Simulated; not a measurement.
# A scaling study of G0W0 on ScHO2 (P6_3/mmc), part 2 of 2

How does the cost of G0W0 grow with the cell? The test case is ScHO2 (P6_3/mmc).

G0W0 on r2SCAN, plane waves, PAW. Known limits of the many-body steps: not at the basis limit.

So far. Step 7 (8 threads, 6×6×2 mesh): Against the run with 6×6×2 mesh, 86 empty bands, screening to 60 eV, the gap moves by +0.000 eV.

## Step 8: 16 atoms (2×1×1 cells), 3×6×2 mesh

Contents of input.yaml:

```yaml
crystal:
  lattice:
    - [6.4670641248, 0.0, 0.0]
    - [-1.6167660312, 2.80032091, 0.0]
    - [0.0, 0.0, 9.062126]
  atoms:
    - { symbol: Sc, position: [0.0, 0.0, 0.5] }
    - { symbol: Sc, position: [0.0, 0.0, 0.0] }
    - { symbol: H, position: [0.333333335, 0.33333333, 0.75] }
    - { symbol: H, position: [0.166666665, 0.66666667, 0.25] }
    - { symbol: O, position: [0.333333335, 0.33333333, 0.615588] }
    - { symbol: O, position: [0.333333335, 0.33333333, 0.884412] }
    - { symbol: O, position: [0.166666665, 0.66666667, 0.115588] }
    - { symbol: O, position: [0.166666665, 0.66666667, 0.384412] }
    - { symbol: Sc, position: [0.5, 0.0, 0.5] }
    - { symbol: Sc, position: [0.5, 0.0, 0.0] }
    - { symbol: H, position: [0.833333335, 0.33333333, 0.75] }
    - { symbol: H, position: [0.666666665, 0.66666667, 0.25] }
    - { symbol: O, position: [0.833333335, 0.33333333, 0.615588] }
    - { symbol: O, position: [0.833333335, 0.33333333, 0.884412] }
    - { symbol: O, position: [0.666666665, 0.66666667, 0.115588] }
    - { symbol: O, position: [0.666666665, 0.66666667, 0.384412] }
kpoints:
  mp_grid: { grid: [3, 6, 2] }
hamiltonian:
  xc: r2scan
scf:
  occupations: { method: fixed }
gw:
  n_empty_bands: 172
  ecut_chi: 60.0
  qp_bands: [v1, c1]
  qp_kpoints: band_edges
  screening: { model: contour_deformation }
```

Command:

```console
> dft run input.yaml --threads 16 --pin off --max-ram 36864MiB --backend cpu --events-out ev --progress --plain --runs-dir out
```

Numbers of over 12 decimals in the logs are rounded to 6 here.

The log of the run:

```text
[...]
Crystal: 16 atoms, lattice volume = 164.114 Å³
Basis set: ecut = 500 eV, 4179 PW (Γ), exchange–correlation on 192×96×288 points (64 copies of the dense FFT grid, shifted against one another)
Bands: 64, of which v1, the nominal top of the filled ones, is band 48 counted from 1 (47 counted from 0)
Symmetry: 16 space group operations
[...]
k-points: 16 of 36
[...]
3    49     10.5883   -10.3652    -5.4620   -17.8456  0.7837    12.6723    12.6066  root
[...]
12    48      5.1539   -26.0492     4.5487   -21.3228  0.7773     4.9759     4.9762  root
    12    49     10.2167    -9.6555    -5.3487   -16.9323  0.7917    12.1998    12.1448  root
    14    48      5.5258   -26.3472     4.4789   -21.7818  0.7803     5.4392     5.4393  root
    14    49     10.5366    -9.6878    -5.6228   -17.3112  0.7846    12.6026    12.5371  root
[key lines of the parts left out:]
SCF converged after 8 iterations
Free energy (F): -13197.924241 eV
Fermi energy:    5.568578 eV
```

It took 46 s on 16 threads of Arm Neoverse V2, shared host; peak memory 3.3 GiB.

This step gave:

```yaml
bands_summed: 220
rpa_eps_infinity_on_this_mesh_eigenvalues: 3.580, 3.580, 3.589
plane_waves_in_the_screening_matrix: 165
g0w0_gap_on_the_mesh: 6.069 eV
k_of_the_valence_top: 0, 0.1667, 0
k_of_the_conduction_bottom: 0, -0.5, 0
starting_gap_on_the_mesh: 4.185 eV
least_direct_g0w0_gap_on_the_computed_points: 6.212 eV
```

The gap on the mesh goes from 4.18 eV to 6.07 eV, a correction of +1.88 eV. Between the two edge states, bare exchange in place of the xc potential would open the gap by 11.44 eV, and correlation takes back 9.55 eV.

## Step 9: 32 atoms (2×2×1 cells), 3×3×2 mesh

Contents of input.yaml:

```yaml
crystal:
  lattice:
    - [6.4670641248, 0.0, 0.0]
    - [-3.2335320624, 5.60064182, 0.0]
    - [0.0, 0.0, 9.062126]
  atoms:
    - { symbol: Sc, position: [0.0, 0.0, 0.5] }
    - { symbol: Sc, position: [0.0, 0.0, 0.0] }
    - { symbol: H, position: [0.333333335, 0.166666665, 0.75] }
    - { symbol: H, position: [0.166666665, 0.333333335, 0.25] }
    - { symbol: O, position: [0.333333335, 0.166666665, 0.615588] }
    - { symbol: O, position: [0.333333335, 0.166666665, 0.884412] }
    - { symbol: O, position: [0.166666665, 0.333333335, 0.115588] }
    - { symbol: O, position: [0.166666665, 0.333333335, 0.384412] }
    - { symbol: Sc, position: [0.0, 0.5, 0.5] }
    - { symbol: Sc, position: [0.0, 0.5, 0.0] }
    - { symbol: H, position: [0.333333335, 0.666666665, 0.75] }
    - { symbol: H, position: [0.166666665, 0.833333335, 0.25] }
    - { symbol: O, position: [0.333333335, 0.666666665, 0.615588] }
    - { symbol: O, position: [0.333333335, 0.666666665, 0.884412] }
    - { symbol: O, position: [0.166666665, 0.833333335, 0.115588] }
    - { symbol: O, position: [0.166666665, 0.833333335, 0.384412] }
    - { symbol: Sc, position: [0.5, 0.0, 0.5] }
    - { symbol: Sc, position: [0.5, 0.0, 0.0] }
    - { symbol: H, position: [0.833333335, 0.166666665, 0.75] }
    - { symbol: H, position: [0.666666665, 0.333333335, 0.25] }
    - { symbol: O, position: [0.833333335, 0.166666665, 0.615588] }
    - { symbol: O, position: [0.833333335, 0.166666665, 0.884412] }
    - { symbol: O, position: [0.666666665, 0.333333335, 0.115588] }
    - { symbol: O, position: [0.666666665, 0.333333335, 0.384412] }
    - { symbol: Sc, position: [0.5, 0.5, 0.5] }
    - { symbol: Sc, position: [0.5, 0.5, 0.0] }
    - { symbol: H, position: [0.833333335, 0.666666665, 0.75] }
    - { symbol: H, position: [0.666666665, 0.833333335, 0.25] }
    - { symbol: O, position: [0.833333335, 0.666666665, 0.615588] }
    - { symbol: O, position: [0.833333335, 0.666666665, 0.884412] }
    - { symbol: O, position: [0.666666665, 0.833333335, 0.115588] }
    - { symbol: O, position: [0.666666665, 0.833333335, 0.384412] }
kpoints:
  mp_grid: { grid: [3, 3, 2] }
hamiltonian:
  xc: r2scan
scf:
  occupations: { method: fixed }
gw:
  n_empty_bands: 344
  ecut_chi: 60.0
  qp_bands: [v1, c1]
  qp_kpoints: band_edges
  screening: { model: contour_deformation }
```

The log of the run:

```text
[...]
Crystal: 32 atoms, lattice volume = 328.228 Å³
Basis set: ecut = 500 eV, 8355 PW (Γ), exchange–correlation on 192×192×288 points (64 copies of the dense FFT grid, shifted against one another)
Bands: 128, of which v1, the nominal top of the filled ones, is band 96 counted from 1 (95 counted from 0)
Symmetry: 96 space group operations
[...]
k-points: 6 of 18
[...]
2    96      5.5686   -26.2744     4.4241   -21.7888  0.7816     5.5071     5.5071  root
     2    97      9.9896    -9.4226    -5.2393   -16.5385  0.7962    11.9154    11.8662  root
     3    96      4.9418   -25.8584     4.6633   -20.9393  0.7740     4.6853     4.6860  root
     3    97     10.3655   -10.2161    -5.2859   -17.4613  0.7893    12.3823    12.3249  root
     4    96      5.5258   -26.3472     4.4793   -21.7818  0.7803     5.4397     5.4398  root
     4    97     10.5366    -9.6879    -5.6229   -17.3112  0.7846    12.6024    12.5370  root
[key lines of the parts left out:]
SCF converged after 8 iterations
Free energy (F): -26395.848482 eV
Fermi energy:    5.568589 eV
```

Wall time 65 s (16 threads); peak memory 5.7 GiB.

Numbers from this step:

```yaml
bands_summed: 440
rpa_eps_infinity_on_this_mesh_eigenvalues: 3.580, 3.580, 3.589
plane_waves_in_the_screening_matrix: 329
g0w0_gap_on_the_mesh: 6.069 eV
k_of_the_valence_top: 0, 0.3333, 0
k_of_the_conduction_bottom: 0, 0, 0
starting_gap_on_the_mesh: 4.185 eV
least_direct_g0w0_gap_on_the_computed_points: 6.212 eV
```

The gap on the mesh goes from 4.18 eV to 6.07 eV, a correction of +1.88 eV. Between the two edge states, bare exchange in place of the xc potential would open the gap by 11.44 eV, and correlation takes back 9.55 eV.

## Step 10: 64 atoms (2×2×2 cells), 3×3×1 mesh

Contents of input.yaml:

```yaml
crystal:
  lattice:
    - [6.4670641248, 0.0, 0.0]
    - [-3.2335320624, 5.60064182, 0.0]
    - [0.0, 0.0, 18.124252]
  atoms:
    - { symbol: Sc, position: [0.0, 0.0, 0.25] }
    - { symbol: Sc, position: [0.0, 0.0, 0.0] }
    - { symbol: H, position: [0.333333335, 0.166666665, 0.375] }
    - { symbol: H, position: [0.166666665, 0.333333335, 0.125] }
    - { symbol: O, position: [0.333333335, 0.166666665, 0.307794] }
    - { symbol: O, position: [0.333333335, 0.166666665, 0.442206] }
    - { symbol: O, position: [0.166666665, 0.333333335, 0.057794] }
    - { symbol: O, position: [0.166666665, 0.333333335, 0.192206] }
    - { symbol: Sc, position: [0.0, 0.0, 0.75] }
    - { symbol: Sc, position: [0.0, 0.0, 0.5] }
    - { symbol: H, position: [0.333333335, 0.166666665, 0.875] }
    - { symbol: H, position: [0.166666665, 0.333333335, 0.625] }
    - { symbol: O, position: [0.333333335, 0.166666665, 0.807794] }
    - { symbol: O, position: [0.333333335, 0.166666665, 0.942206] }
    - { symbol: O, position: [0.166666665, 0.333333335, 0.557794] }
    - { symbol: O, position: [0.166666665, 0.333333335, 0.692206] }
    - { symbol: Sc, position: [0.0, 0.5, 0.25] }
    - { symbol: Sc, position: [0.0, 0.5, 0.0] }
    - { symbol: H, position: [0.333333335, 0.666666665, 0.375] }
    - { symbol: H, position: [0.166666665, 0.833333335, 0.125] }
    - { symbol: O, position: [0.333333335, 0.666666665, 0.307794] }
    - { symbol: O, position: [0.333333335, 0.666666665, 0.442206] }
    - { symbol: O, position: [0.166666665, 0.833333335, 0.057794] }
    - { symbol: O, position: [0.166666665, 0.833333335, 0.192206] }
    - { symbol: Sc, position: [0.0, 0.5, 0.75] }
    - { symbol: Sc, position: [0.0, 0.5, 0.5] }
    - { symbol: H, position: [0.333333335, 0.666666665, 0.875] }
    - { symbol: H, position: [0.166666665, 0.833333335, 0.625] }
    - { symbol: O, position: [0.333333335, 0.666666665, 0.807794] }
    - { symbol: O, position: [0.333333335, 0.666666665, 0.942206] }
    - { symbol: O, position: [0.166666665, 0.833333335, 0.557794] }
    - { symbol: O, position: [0.166666665, 0.833333335, 0.692206] }
    - { symbol: Sc, position: [0.5, 0.0, 0.25] }
    - { symbol: Sc, position: [0.5, 0.0, 0.0] }
    - { symbol: H, position: [0.833333335, 0.166666665, 0.375] }
    - { symbol: H, position: [0.666666665, 0.333333335, 0.125] }
    - { symbol: O, position: [0.833333335, 0.166666665, 0.307794] }
    - { symbol: O, position: [0.833333335, 0.166666665, 0.442206] }
    - { symbol: O, position: [0.666666665, 0.333333335, 0.057794] }
    - { symbol: O, position: [0.666666665, 0.333333335, 0.192206] }
    - { symbol: Sc, position: [0.5, 0.0, 0.75] }
    - { symbol: Sc, position: [0.5, 0.0, 0.5] }
    - { symbol: H, position: [0.833333335, 0.166666665, 0.875] }
    - { symbol: H, position: [0.666666665, 0.333333335, 0.625] }
    - { symbol: O, position: [0.833333335, 0.166666665, 0.807794] }
    - { symbol: O, position: [0.833333335, 0.166666665, 0.942206] }
    - { symbol: O, position: [0.666666665, 0.333333335, 0.557794] }
    - { symbol: O, position: [0.666666665, 0.333333335, 0.692206] }
    - { symbol: Sc, position: [0.5, 0.5, 0.25] }
    - { symbol: Sc, position: [0.5, 0.5, 0.0] }
    - { symbol: H, position: [0.833333335, 0.666666665, 0.375] }
    - { symbol: H, position: [0.666666665, 0.833333335, 0.125] }
    - { symbol: O, position: [0.833333335, 0.666666665, 0.307794] }
    - { symbol: O, position: [0.833333335, 0.666666665, 0.442206] }
    - { symbol: O, position: [0.666666665, 0.833333335, 0.057794] }
    - { symbol: O, position: [0.666666665, 0.833333335, 0.192206] }
    - { symbol: Sc, position: [0.5, 0.5, 0.75] }
    - { symbol: Sc, position: [0.5, 0.5, 0.5] }
    - { symbol: H, position: [0.833333335, 0.666666665, 0.875] }
    - { symbol: H, position: [0.666666665, 0.833333335, 0.625] }
    - { symbol: O, position: [0.833333335, 0.666666665, 0.807794] }
    - { symbol: O, position: [0.833333335, 0.666666665, 0.942206] }
    - { symbol: O, position: [0.666666665, 0.833333335, 0.557794] }
    - { symbol: O, position: [0.666666665, 0.833333335, 0.692206] }
kpoints:
  mp_grid: { grid: [3, 3, 1] }
hamiltonian:
  xc: r2scan
scf:
  occupations: { method: fixed }
gw:
  n_empty_bands: 688
  ecut_chi: 60.0
  qp_bands: [v1, c1]
  qp_kpoints: band_edges
  screening: { model: contour_deformation }
```

The log of the run:

```text
[...]
Crystal: 64 atoms, lattice volume = 656.455 Å³
Basis set: ecut = 500 eV, 16669 PW (Γ), exchange–correlation on 192×192×540 points (64 copies of the dense FFT grid, shifted against one another)
Bands: 256, of which v1, the nominal top of the filled ones, is band 192 counted from 1 (191 counted from 0)
Symmetry: 192 space group operations
[...]
k-points: 3 of 9
[...]
0   192      5.4407   -25.9727     4.3706   -21.5253  0.7822     5.3639     5.3640  root
     0   193      9.7533    -9.2148    -5.1294   -16.1669  0.8001    11.6202    11.5760  root
     1   192      5.5686   -26.2744     4.4243   -21.7888  0.7816     5.5072     5.5073  root
     1   193      9.9896    -9.4226    -5.2391   -16.5385  0.7962    11.9156    11.8664  root
     2   192      5.5258   -26.3472     4.4795   -21.7818  0.7803     5.4398     5.4399  root
     2   193     10.5366    -9.6878    -5.6227   -17.3112  0.7846    12.6027    12.5372  root
[key lines of the parts left out:]
SCF converged after 8 iterations
Free energy (F): -52791.696967 eV
Fermi energy:    5.568580 eV
```

Wall time 2.8 min (16 threads); peak memory 12 GiB; 39 min of CPU time.

Numbers from this step:

- bands summed: 880
- RPA ε∞ on this mesh (eigenvalues): 3.580, 3.580, 3.589
- plane waves in the screening matrix: 665
- G0W0 gap on the mesh: 6.069 eV
- k of the valence top: 0, 0.3333, 0
- k of the conduction bottom: 0, 0, 0
- starting gap on the mesh: 4.185 eV
- least direct G0W0 gap on the computed points: 6.212 eV

The gap on the mesh goes from 4.18 eV to 6.07 eV, a correction of +1.88 eV. Between the two edge states, bare exchange in place of the xc potential would open the gap by 11.44 eV, and correlation takes back 9.55 eV.

## Step 11: The runs together

A supercell on the folded mesh samples the same points as the primitive cell, so the gap should stay. Times are wall times on shared hardware, named with each run.

```
                   run   mesh  irreducible k  bands  screening plane waves  threads  gap (eV)     time  CPU time  host memory (GiB)
 8 atoms (1×1×1 cells)  6×6×2             14    110                     83       16     6.070    8.2 s      97 s               0.96
           no symmetry  6×6×2             40    110                     83       16     6.070     44 s   8.6 min                1.6
              1 thread  6×6×2             14    110                     83        1     6.070     67 s      67 s               0.48
             2 threads  6×6×2             14    110                     83        2     6.070     36 s      70 s               0.49
             4 threads  6×6×2             14    110                     83        4     6.070     20 s      76 s               0.58
             8 threads  6×6×2             14    110                     83        8     6.070     12 s      84 s               0.73
16 atoms (2×1×1 cells)  3×6×2             16    220                    165       16     6.069     46 s    11 min                3.3
32 atoms (2×2×1 cells)  3×3×2              6    440                    329       16     6.069     65 s    15 min                5.7
64 atoms (2×2×2 cells)  3×3×1              3    880                    665       16     6.069  2.8 min    39 min                 12
```

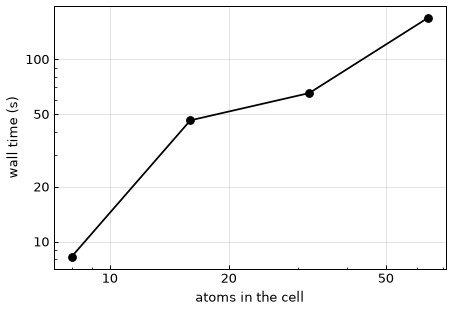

Wall time against the size of the cell.

## Step 12: Results

```json
{
  "8 atoms (1×1×1 cells)": "8.2 s, gap 6.07 eV",
  "no symmetry": "44 s, gap 6.07 eV",
  "1 thread": "67 s, gap 6.07 eV",
  "2 threads": "36 s, gap 6.07 eV",
  "4 threads": "20 s, gap 6.07 eV",
  "8 threads": "12 s, gap 6.07 eV",
  "16 atoms (2×1×1 cells)": "46 s, gap 6.07 eV",
  "32 atoms (2×2×1 cells)": "65 s, gap 6.07 eV",
  "64 atoms (2×2×2 cells)": "2.8 min, gap 6.07 eV"
}
```

What this shows: From 8 to 64 atoms the gap stays within 0.001 eV, while the time grows 20-fold. Over the last step it grows as about the power 1.4 of the size; fewer k points offset part of the fourth-power cost of the screening. Without symmetry the mesh holds 40 points in place of 14, the run takes 5.3 times as long and the gap changes by −0.0001 eV. Going from 1 to 16 threads speeds the run 8.1-fold, an efficiency of about 51 %. The host was shared, so single times are good to a factor of about two.

[Paths, hosts, dates, memory and timing lines, banners, echoed tables and standing remarks are left out of the program output.]

[Logs are printed without paths, hosts, clocks, repeated set-up lines and the standing remarks that a program may print on its own settings, such as how far it seeks lower states.]

[Runs of the session that timed out or met a known fault of the program may be left out.]

[Cells called generated may have been cut or substituted from an entry of the Crystallography Open Database or the Materials Project.]

[Hosts, paths, dates, database ids (printed as entryN), source tags and the programs' standing remarks are cut or masked in the printed files.]
